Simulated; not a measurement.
Geometry relaxation of CsI (part 1 of 3)

The run: geometry relaxation of CsI (interface cell, 8 atoms in the cell). Method and program: DFT PBE, scalar-relativistic, plane waves, PAW, no spin polarisation.

The structure derives from a Materials Project entry. It belongs to a series of runs on one base structure; here: antiphase boundary on (1 1 0), species swapped.

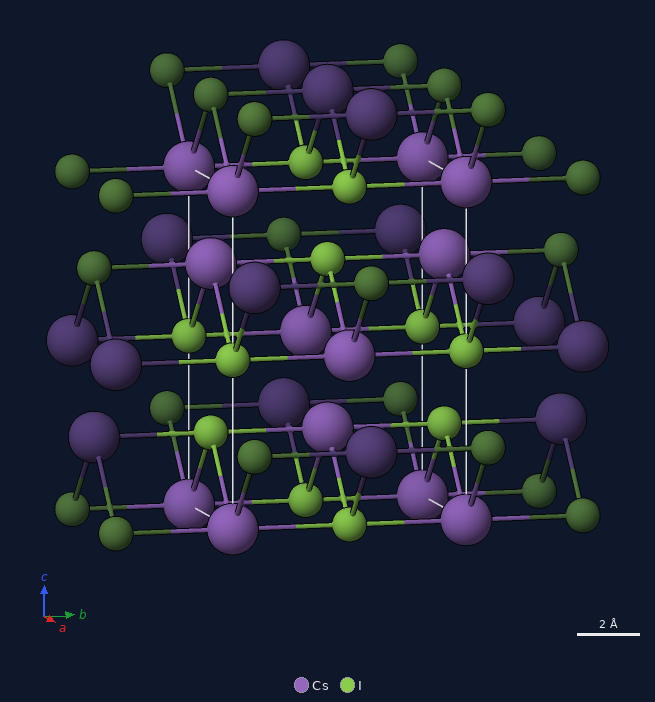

*The input geometry (ball-and-stick view of the cell of the calculation, seen slightly off an axis; neighbours outside the cell are drawn fainter).*

The input:
```yaml
crystal:
  lattice:
    - [5.5540955492, 0.0, 0.0]
    - [0.0, 7.8546772524, 0.0]
    - [0.0, 0.0, 11.1081910984]
  atoms:
    - { symbol: Cs, position: [0.0, 0.0, 0.0] }
    - { symbol: Cs, position: [0.5, 0.5, 0.25] }
    - { symbol: I, position: [0.0, 0.5, 0.0] }
    - { symbol: I, position: [0.5, 0.0, 0.25] }
    - { symbol: I, position: [1.0, 0.0, 0.5] }
    - { symbol: I, position: [0.5, 0.5, 0.75] }
    - { symbol: Cs, position: [1.0, 0.5, 0.5] }
    - { symbol: Cs, position: [0.5, 0.0, 0.75] }
basis:
  ecutwfc: 420
kpoints:
  mp_grid: { grid: [4, 4, 2] }
hamiltonian:
  xc: pbe
scf:
  occupations: { method: gaussian, width: 0.05 }
output:
  forces: true
  stress: true
  eigenvalues: true
  populations: true
  write_density: true
  write_potential: true
  elf: true
  volumetric_format: npy
relax:
  adjacent_minimum: "off"
  f_tol: 0.02
  max_steps: 45
  cell: { fix: [a, b, alpha, beta, gamma], stress_tol: 0.1 }
```

Run as:
```bash
dft run input.yaml --threads 2 --pin off --max-ram 5120MiB --backend cpu --events-out ev --progress --plain --runs-dir out
```

Log:
```
Engine: dft, x86_64-unknown-linux-gnu
Pseudopotentials: kind: paw
Pseudopotential: Cs, paw, valence charge 9, recommended cutoff 420 eV (normal), Cs.paw
Pseudopotential: I, paw, valence charge 17, recommended cutoff 420 eV (normal), I.paw
Functional definition: PBE
  parameter kappa = 0.804
  parameter beta = 0.06672455060314922
  exchange = pbe_x(kappa = kappa, mu = beta*pi^2/3)
  correlation = pbe_c(beta = beta)
Crystal: 8 atoms, lattice volume = 484.602 Å³
Basis set: ecut = 420 eV, 9505 PW (Γ), exchange–correlation on 80×108×150 points (8 copies of the dense FFT grid, shifted against one another)
Bands: 63, of which v1, the nominal top of the filled ones, is band 52 counted from 1 (51 counted from 0)
Symmetry: 16 space group operations
Space group: Cmcm (ITA 63), of the structure as read, at distance tolerance 7.9e-5 Å
k-points: 18 of 32
Non-local potential: Cs, projectors of the file, l = 0: 3, l = 1: 2, l = 2: 2, l = 3: 2
Non-local potential: I, projectors of the file, l = 0: 2, l = 1: 2, l = 2: 2, l = 3: 2
PAW form: soft (Blöchl's): semilocal exchange-correlation on the pseudo side does not see the compensation charge
PAW one-centre angular grid: Cs, 194 points (default); XC on 64 Gauss nodes
PAW one-centre angular grid: I, 590 points (default); XC on 64 Gauss nodes
Initial density: superposition of atomic densities (neutral atoms: chi_scale 0, normalization atom), corrected by the library's trained network
Initial wavefunctions: pseudopotential atomic-orbital guess
Functional: x = pbe(κ = 0.804, μ = 0.2195149727645171), c = pbe(β = 0.06672455060314922)
SCF iter   1: F=—  HF=-52744.419744 eV  |F-HF|=—  |Δ(HF+E_count)|=         —  Δρ=7.67e-4  dr2=9.34e-3  ethr=1.77e-3  ⟨swp⟩=14.5  Hψ=6409  notcnv=0  defer=1
preconditioner: auto → Resta (q_TF=auto, 2.111 Å⁻¹)  ε∞=2.7  [insulator: Δε(μ)=2.455 eV  Ē_g=9.756 eV  σ=0.050 eV  W_gap=1.00  n_scr=76 (ndim 8)  ℏωp=12.6 eV  f_vac=0.191  D(μ)=0.00/eV (n_scr^D=0)  ε∞_Penn≈2.7]
SCF iter   2: F=—  HF=-52744.419792 eV  |F-HF|=—  |Δ(HF+E_count)|=   4.79e-5  Δρ=3.41e-4  dr2=1.30e-3  ethr=8.98e-6  ⟨swp⟩=2.5  Hψ=2006  notcnv=0  defer=51
SCF iter   3: F=—  HF=-52744.420283 eV  |F-HF|=—  |Δ(HF+E_count)|=   4.90e-4  Δρ=1.06e-4  dr2=1.12e-4  ethr=1.25e-6  ⟨swp⟩=2.0  Hψ=1363  notcnv=0  defer=51
SCF iter   4: F=—  HF=-52744.420439 eV  |F-HF|=—  |Δ(HF+E_count)|=   1.57e-4  Δρ=3.55e-5  dr2=1.05e-5  ethr=1.07e-7  ⟨swp⟩=2.3  Hψ=1692  notcnv=0  defer=51
SCF iter   5: F=—  HF=-52744.420427 eV  |F-HF|=—  |Δ(HF+E_count)|=   1.27e-5  Δρ=1.10e-5  dr2=1.06e-6  ethr=1.01e-8  ⟨swp⟩=2.3  Hψ=1967  notcnv=0  defer=51
SCF iter   6: F=-52744.420430 eV  HF=-52744.420430 eV  |F-HF|=2.01e-7  |Δ(HF+E_count)|=   2.87e-6  Δρ=3.01e-6  dr2=6.15e-8  ethr=9.62e-11  ⟨swp⟩=17.3  Hψ=9425  notcnv=0
SCF 1 converged in 6 iterations: F = -52744.420430 eV  dr2 = 6.15e-8
  greatest PAW one-centre occupation: 0.999 electrons in one spin orbital (limit 2), on the I atom at site 5 (counted from 0), in its partial waves of l = 2
relax step   1: F+E_penalty+E_count = -52744.42042984 eV  Δ(F+E_penalty+E_count) = +0.000e0 eV  max|allowed force component| = 7.297e-1 eV/Å  Δτ_max = 0.0000 Å  P = -0.117 GPa  Ω = 484.602 Å³  fix = [a, b, alpha, beta, gamma]  reactions: a +1.314, b -1.760 GPa  (6 SCF iters, dr2 threshold 1.00e-7 eV, accepted)
Crystal: 8 atoms, lattice volume = 485.579 Å³
Basis set: ecut = 420 eV, 9513 PW (Γ), exchange–correlation on 80×108×150 points (8 copies of the dense FFT grid, shifted against one another)
Initial density: handed on by an earlier stage of this run
Initial wavefunctions: those handed on with the density
iter 1 solved again at ethr=1.87e-4 eV; its pass at ethr=3.10e-3 eV (dr2=1.94e-1 eV) is discarded
SCF iter   1: F=—  HF=-52745.064081 eV  |F-HF|=—  |Δ(HF+E_count)|=         —  Δρ=5.85e-3  dr2=2.03e-1  ethr=1.87e-4  ⟨swp⟩=2.4  Hψ=5457  notcnv=0
preconditioner: auto → Resta (q_TF=auto, 2.110 Å⁻¹)  ε∞=2.6  [insulator: Δε(μ)=2.810 eV  Ē_g=9.880 eV  σ=0.050 eV  W_gap=1.00  n_scr=76 (ndim 8)  ℏωp=12.6 eV  f_vac=0.192  D(μ)=0.00/eV (n_scr^D=0)  ε∞_Penn≈2.6]
SCF iter   2: F=—  HF=-52745.004311 eV  |F-HF|=—  |Δ(HF+E_count)|=   5.98e-2  Δρ=2.71e-3  dr2=2.88e-2  ethr=1.87e-4  ⟨swp⟩=4.1  Hψ=2399  notcnv=0
SCF iter   3: F=—  HF=-52744.996716 eV  |F-HF|=—  |Δ(HF+E_count)|=   7.59e-3  Δρ=6.32e-4  dr2=1.65e-3  ethr=2.77e-5  ⟨swp⟩=2.0  Hψ=1665  notcnv=0
SCF iter   4: F=—  HF=-52744.996742 eV  |F-HF|=—  |Δ(HF+E_count)|=   2.61e-5  Δρ=1.10e-4  dr2=1.23e-4  ethr=1.59e-6  ⟨swp⟩=2.7  Hψ=1717  notcnv=0
SCF iter   5: F=—  HF=-52744.996762 eV  |F-HF|=—  |Δ(HF+E_count)|=   1.96e-5  Δρ=3.24e-5  dr2=5.41e-6  ethr=1.18e-7  ⟨swp⟩=2.0  Hψ=1612  notcnv=0
SCF iter   6: F=-52744.996772 eV  HF=-52744.996772 eV  |F-HF|=5.38e-7  |Δ(HF+E_count)|=   9.88e-6  Δρ=5.18e-6  dr2=2.16e-7  ethr=7.69e-10  ⟨swp⟩=17.3  Hψ=9988  notcnv=0
SCF 2 converged in 6 iterations: F = -52744.996772 eV  dr2 = 2.16e-7
relax step   2: F+E_penalty+E_count = -52744.99677234 eV  Δ(F+E_penalty+E_count) = -5.763e-1 eV  max|allowed force component| = 4.122e-1 eV/Å  Δτ_max = 0.1354 Å  P = +0.081 GPa  Ω = 485.579 Å³  energy of the carried Pulay correction = -3.181e-5 eV  fix = [a, b, alpha, beta, gamma]  reactions: a +1.235, b -1.346 GPa  (6 SCF iters, dr2 threshold 8.00e-7 eV, accepted)
[... from here on the SCF iterations and repeated set-up lines of each step are left out, up to the last step ...]
SCF 3 converged in 6 iterations: F = -52745.210648 eV  dr2 = 2.12e-7
relax step   3: F+E_penalty+E_count = -52745.21064784 eV  Δ(F+E_penalty+E_count) = -2.139e-1 eV  max|allowed force component| = 3.099e-1 eV/Å  Δτ_max = 0.0671 Å  P = +0.020 GPa  Ω = 503.016 Å³  energy of the carried Pulay correction = -5.888e-4 eV  fix = [a, b, alpha, beta, gamma]  reactions: a +1.010, b -1.244 GPa  (6 SCF iters, dr2 threshold 8.00e-7 eV, accepted)
SCF 4 converged in 6 iterations: F = -52745.456635 eV  dr2 = 4.45e-7
relax step   4: F+E_penalty+E_count = -52745.45663538 eV  Δ(F+E_penalty+E_count) = -2.460e-1 eV  max|allowed force component| = 5.159e-2 eV/Å  Δτ_max = 0.1657 Å  P = +0.289 GPa  Ω = 526.931 Å³  energy of the carried Pulay correction = -1.322e-3 eV  fix = [a, b, alpha, beta, gamma]  reactions: a +1.255, b -0.953 GPa  (6 SCF iters, dr2 threshold 8.00e-7 eV, accepted)
SCF 5 converged in 6 iterations: F = -52745.542536 eV  dr2 = 1.75e-7
relax step   5: F+E_penalty+E_count = -52745.54253591 eV  Δ(F+E_penalty+E_count) = -8.590e-2 eV  max|allowed force component| = 1.151e-2 eV/Å  Δτ_max = 0.0668 Å  P = +0.228 GPa  Ω = 550.800 Å³  energy of the carried Pulay correction = -2.019e-3 eV  fix = [a, b, alpha, beta, gamma]  reactions: a +1.135, b -0.901 GPa  (6 SCF iters, dr2 threshold 7.99e-7 eV, accepted)
SCF 6 converged in 6 iterations: F = -52745.590525 eV  dr2 = 1.48e-7
relax step   6: F+E_penalty+E_count = -52745.59052489 eV  Δ(F+E_penalty+E_count) = -4.799e-2 eV  max|allowed force component| = 1.140e-2 eV/Å  Δτ_max = 0.0639 Å  P = +0.075 GPa  Ω = 575.030 Å³  energy of the carried Pulay correction = -2.696e-3 eV  fix = [a, b, alpha, beta, gamma]  reactions: a +0.964, b -0.891 GPa  (6 SCF iters, dr2 threshold 5.06e-7 eV, accepted)
SCF 7 converged in 7 iterations: F = -52745.593064 eV  dr2 = 4.74e-9
relax step   7: F+E_penalty+E_count = -52745.59306447 eV  Δ(F+E_penalty+E_count) = -2.540e-3 eV  max|allowed force component| = 3.172e-3 eV/Å  Δτ_max = 0.0291 Å  P = -0.032 GPa  Ω = 585.872 Å³  energy of the carried Pulay correction = -2.989e-3 eV  fix = [a, b, alpha, beta, gamma]  reactions: a +0.875, b -0.899 GPa  (7 SCF iters, dr2 threshold 5.75e-8 eV, accepted)
SCF 8 converged in 7 iterations: F = -52745.593973 eV  dr2 = 1.31e-10
relax step   8: F+E_penalty+E_count = -52745.59397322 eV  Δ(F+E_penalty+E_count) = -9.087e-4 eV  max|allowed force component| = 5.326e-4 eV/Å  Δτ_max = 0.0088 Å  P = +0.001 GPa  Ω = 582.087 Å³  energy of the carried Pulay correction = -2.887e-3 eV  fix = [a, b, alpha, beta, gamma]  reactions: a +0.896, b -0.900 GPa  (7 SCF iters, accepted)
SCF 9 converged in 9 iterations: F = -52745.644174 eV  dr2 = 2.80e-11
relax step   9: F+E_penalty+E_count = -52745.64417383 eV  Δ(F+E_penalty+E_count) = -5.020e-2 eV  max|allowed force component| = 6.918e-4 eV/Å  Δτ_max = 0.0000 Å  P = +0.157 GPa  Ω = 582.087 Å³  fix = [a, b, alpha, beta, gamma]  reactions: a +0.927, b -0.868 GPa  stress off target by 4.13e-1 GPa on what of the cell is left free  SCF on the basis re-selected at this cell (its energy is not comparable with the rows above)  (9 SCF iters)
SCF 10 converged in 6 iterations: F = -52745.689454 eV  dr2 = 8.30e-8
relax step  10: F+E_penalty+E_count = -52745.68945434 eV  Δ(F+E_penalty+E_count) = -4.528e-2 eV  max|allowed force component| = 2.257e-3 eV/Å  Δτ_max = 0.0260 Å  P = +0.116 GPa  Ω = 601.353 Å³  energy of the carried Pulay correction = -5.670e-4 eV  fix = [a, b, alpha, beta, gamma]  reactions: a +0.834, b -0.842 GPa  (6 SCF iters, dr2 threshold 4.26e-7 eV, accepted)
SCF 11 converged in 6 iterations: F = -52745.736050 eV  dr2 = 1.57e-8
relax step  11: F+E_penalty+E_count = -52745.73604971 eV  Δ(F+E_penalty+E_count) = -4.660e-2 eV  max|allowed force component| = 3.456e-3 eV/Å  Δτ_max = 0.0326 Å  P = +0.069 GPa  Ω = 624.924 Å³  energy of the carried Pulay correction = -1.400e-3 eV  fix = [a, b, alpha, beta, gamma]  reactions: a +0.733, b -0.813 GPa  (6 SCF iters, dr2 threshold 3.16e-7 eV, accepted)
SCF 12 converged in 6 iterations: F = -52745.773098 eV  dr2 = 2.37e-8
relax step  12: F+E_penalty+E_count = -52745.77309821 eV  Δ(F+E_penalty+E_count) = -3.705e-2 eV  max|allowed force component| = 4.250e-3 eV/Å  Δτ_max = 0.0324 Å  P = +0.032 GPa  Ω = 648.519 Å³  energy of the carried Pulay correction = -2.405e-3 eV  fix = [a, b, alpha, beta, gamma]  reactions: a +0.661, b -0.780 GPa  (6 SCF iters, dr2 threshold 2.06e-7 eV, accepted)
SCF 13 converged in 6 iterations: F = -52745.796616 eV  dr2 = 3.05e-8
relax step  13: F+E_penalty+E_count = -52745.79661599 eV  Δ(F+E_penalty+E_count) = -2.352e-2 eV  max|allowed force component| = 2.043e-3 eV/Å  Δτ_max = 0.0366 Å  P = -0.013 GPa  Ω = 672.128 Å³  energy of the carried Pulay correction = -3.602e-3 eV  fix = [a, b, alpha, beta, gamma]  reactions: a +0.606, b -0.748 GPa  (6 SCF iters, dr2 threshold 1.16e-7 eV, accepted)
SCF 14 converged in 9 iterations: F = -52745.792616 eV  dr2 = 1.09e-11
relax step  14: F+E_penalty+E_count = -52745.79261578 eV  Δ(F+E_penalty+E_count) = +4.000e-3 eV  max|allowed force component| = 2.196e-2 eV/Å  Δτ_max = 0.0728 Å  P = -0.104 GPa  Ω = 695.626 Å³  energy of the carried Pulay correction = -4.915e-3 eV  fix = [a, b, alpha, beta, gamma]  (9 SCF iters, rejected (line search))
SCF 15 converged in 9 iterations: F = -52745.800323 eV  dr2 = 2.72e-11
relax step  15: F+E_penalty+E_count = -52745.80032260 eV  Δ(F+E_penalty+E_count) = -3.707e-3 eV  max|allowed force component| = 1.357e-3 eV/Å  Δτ_max = 0.0192 Å  P = -0.046 GPa  Ω = 683.349 Å³  energy of the carried Pulay correction = -4.235e-3 eV  fix = [a, b, alpha, beta, gamma]  reactions: a +0.578, b -0.736 GPa  (9 SCF iters, accepted)
SCF 16 converged in 8 iterations: F = -52745.824669 eV  dr2 = 2.87e-11
relax step  16: F+E_penalty+E_count = -52745.82466897 eV  Δ(F+E_penalty+E_count) = -2.435e-2 eV  max|allowed force component| = 1.222e-3 eV/Å  Δτ_max = 0.0000 Å  P = +0.019 GPa  Ω = 683.349 Å³  fix = [a, b, alpha, beta, gamma]  reactions: a +0.587, b -0.727 GPa  stress off target by 1.97e-1 GPa on what of the cell is left free  SCF on the basis re-selected at this cell (its energy is not comparable with the rows above)  (8 SCF iters)
SCF 17 converged in 6 iterations: F = -52745.838175 eV  dr2 = 8.45e-9
relax step  17: F+E_penalty+E_count = -52745.83817488 eV  Δ(F+E_penalty+E_count) = -1.351e-2 eV  max|allowed force component| = 9.792e-4 eV/Å  Δτ_max = 0.0161 Å  P = +0.012 GPa  Ω = 695.144 Å³  energy of the carried Pulay correction = -2.838e-4 eV  fix = [a, b, alpha, beta, gamma]  reactions: a +0.565, b -0.710 GPa  (6 SCF iters, dr2 threshold 9.68e-8 eV, accepted)
SCF 18 converged in 6 iterations: F = -52745.856498 eV  dr2 = 1.78e-8
relax step  18: F+E_penalty+E_count = -52745.85649847 eV  Δ(F+E_penalty+E_count) = -1.832e-2 eV  max|allowed force component| = 8.821e-4 eV/Å  Δτ_max = 0.0225 Å  P = +0.003 GPa  Ω = 712.831 Å³  energy of the carried Pulay correction = -7.582e-4 eV  fix = [a, b, alpha, beta, gamma]  reactions: a +0.534, b -0.686 GPa  (6 SCF iters, dr2 threshold 8.29e-8 eV, accepted)
SCF 19 converged in 6 iterations: F = -52745.877400 eV  dr2 = 3.19e-8
relax step  19: F+E_penalty+E_count = -52745.87739952 eV  Δ(F+E_penalty+E_count) = -2.090e-2 eV  max|allowed force component| = 2.075e-3 eV/Å  Δτ_max = 0.0300 Å  P = -0.005 GPa  Ω = 736.416 Å³  energy of the carried Pulay correction = -1.490e-3 eV  fix = [a, b, alpha, beta, gamma]  reactions: a +0.503, b -0.654 GPa  (6 SCF iters, dr2 threshold 6.52e-8 eV, accepted)
SCF 20 converged in 7 iterations: F = -52745.893310 eV  dr2 = 1.07e-9
relax step  20: F+E_penalty+E_count = -52745.89331033 eV  Δ(F+E_penalty+E_count) = -1.591e-2 eV  max|allowed force component| = 4.155e-3 eV/Å  Δτ_max = 0.0289 Å  P = -0.015 GPa  Ω = 759.989 Å³  energy of the carried Pulay correction = -2.344e-3 eV  fix = [a, b, alpha, beta, gamma]  reactions: a +0.478, b -0.624 GPa  (7 SCF iters, dr2 threshold 4.63e-8 eV, accepted)
SCF 21 converged in 7 iterations: F = -52745.901229 eV  dr2 = 7.56e-10
relax step  21: F+E_penalty+E_count = -52745.90122916 eV  Δ(F+E_penalty+E_count) = -7.919e-3 eV  max|allowed force component| = 6.202e-3 eV/Å  Δτ_max = 0.0269 Å  P = -0.038 GPa  Ω = 783.533 Å³  energy of the carried Pulay correction = -3.333e-3 eV  fix = [a, b, alpha, beta, gamma]  reactions: a +0.453, b -0.600 GPa  (7 SCF iters, dr2 threshold 2.52e-8 eV, accepted)
SCF 22 converged in 7 iterations: F = -52745.901270 eV  dr2 = 1.40e-10
relax step  22: F+E_penalty+E_count = -52745.90127011 eV  Δ(F+E_penalty+E_count) = -4.095e-5 eV  max|allowed force component| = 3.767e-3 eV/Å  Δτ_max = 0.0067 Å  P = -0.054 GPa  Ω = 790.953 Å³  energy of the carried Pulay correction = -3.674e-3 eV  fix = [a, b, alpha, beta, gamma]  reactions: a +0.438, b -0.597 GPa  (7 SCF iters, accepted)
Basis set: ecut = 420 eV, 15477 PW (Γ), exchange–correlation on 80×108×250 points (8 copies of the dense FFT grid, shifted against one another)
iter 1 solved again at ethr=5.53e-7 eV; its pass at ethr=3.10e-3 eV (dr2=5.75e-4 eV) is discarded
SCF iter   1: F=—  HF=-52745.828308 eV  |F-HF|=—  |Δ(HF+E_count)|=         —  Δρ=7.60e-4  dr2=3.59e-4  ethr=5.53e-7  ⟨swp⟩=3.8  Hψ=9348  notcnv=0
preconditioner: auto → Resta (q_TF=auto, 1.946 Å⁻¹)  ε∞=2.0  [insulator: Δε(μ)=3.383 eV  Ē_g=9.751 eV  σ=0.050 eV  W_gap=1.00  n_scr=92 (ndim 8)  ℏωp=9.9 eV  f_vac=0.456  D(μ)=0.00/eV (n_scr^D=0)  ε∞_Penn≈2.0  vacuum switching on, ρ_ref=6.9e-3 e/Å³]
SCF iter   2: F=—  HF=-52745.890912 eV  |F-HF|=—  |Δ(HF+E_count)|=   6.26e-2  Δρ=3.80e-4  dr2=4.28e-5  ethr=3.45e-7  ⟨swp⟩=2.4  Hψ=1872  notcnv=0
SCF iter   3: F=—  HF=-52745.911216 eV  |F-HF|=—  |Δ(HF+E_count)|=   2.03e-2  Δρ=1.77e-4  dr2=3.06e-5  ethr=4.11e-8  ⟨swp⟩=3.1  Hψ=2040  notcnv=0
SCF iter   4: F=—  HF=-52745.916468 eV  |F-HF|=—  |Δ(HF+E_count)|=   5.25e-3  Δρ=2.39e-5  dr2=2.20e-6  ethr=2.94e-8  ⟨swp⟩=3.0  Hψ=1995  notcnv=0
SCF iter   5: F=—  HF=-52745.916487 eV  |F-HF|=—  |Δ(HF+E_count)|=   1.93e-5  Δρ=3.33e-6  dr2=1.19e-7  ethr=2.12e-9  ⟨swp⟩=3.6  Hψ=2720  notcnv=0
SCF iter   6: F=—  HF=-52745.916487 eV  |F-HF|=—  |Δ(HF+E_count)|=   3.64e-7  Δρ=1.11e-6  dr2=1.57e-8  ethr=1.15e-10  ⟨swp⟩=2.0  Hψ=2070  notcnv=0
SCF iter   7: F=—  HF=-52745.916487 eV  |F-HF|=—  |Δ(HF+E_count)|=   8.80e-9  Δρ=2.61e-7  dr2=1.60e-9  ethr=1.51e-11  ⟨swp⟩=2.0  Hψ=2070  notcnv=0
SCF iter   8: F=-52745.916487 eV  HF=-52745.916487 eV  |F-HF|=1.46e-11  |Δ(HF+E_count)|=  3.06e-10  Δρ=7.21e-8  dr2=5.64e-11  ethr=1.00e-12  ⟨swp⟩=18.3  Hψ=7446  notcnv=0
the search or the solves at the SCF's close seem to have found levels that the self-consistency loop had missed (the run counts 1). By its estimate they hold under 1e-12 electrons; where the run keeps them, the occupations were computed again with them
SCF 23 converged in 8 iterations: F = -52745.916487 eV  dr2 = 5.64e-11
relax step  23: F+E_penalty+E_count = -52745.91648735 eV  Δ(F+E_penalty+E_count) = -1.522e-2 eV  max|allowed force component| = 3.720e-3 eV/Å  Δτ_max = 0.0000 Å  P = -0.018 GPa  Ω = 790.953 Å³  fix = [a, b, alpha, beta, gamma]  reactions: a +0.442, b -0.593 GPa  stress off target by 9.68e-2 GPa on what of the cell is left free  SCF on the basis re-selected at this cell (its energy is not comparable with the rows above)  (8 SCF iters)
```

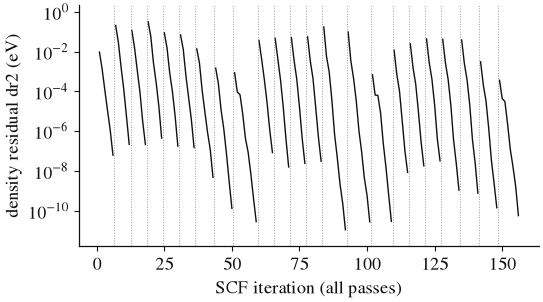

*Convergence of the self-consistent field: density residual dr2 against the SCF iteration. The dotted lines part the SCF passes of the relaxation: geometry steps, rejected trials and re-solves on a re-selected basis.*

The 23 passes take 6 to 9 iterations each, 156 in all.

The PBE cell relaxation behind this (8 atoms in its input) took 5.3 min (wall time) on 2 threads of Intel Xeon 6975P-C (Granite Rapids), with a peak memory of 1.6 GiB. The host was shared, and the program was a development build.
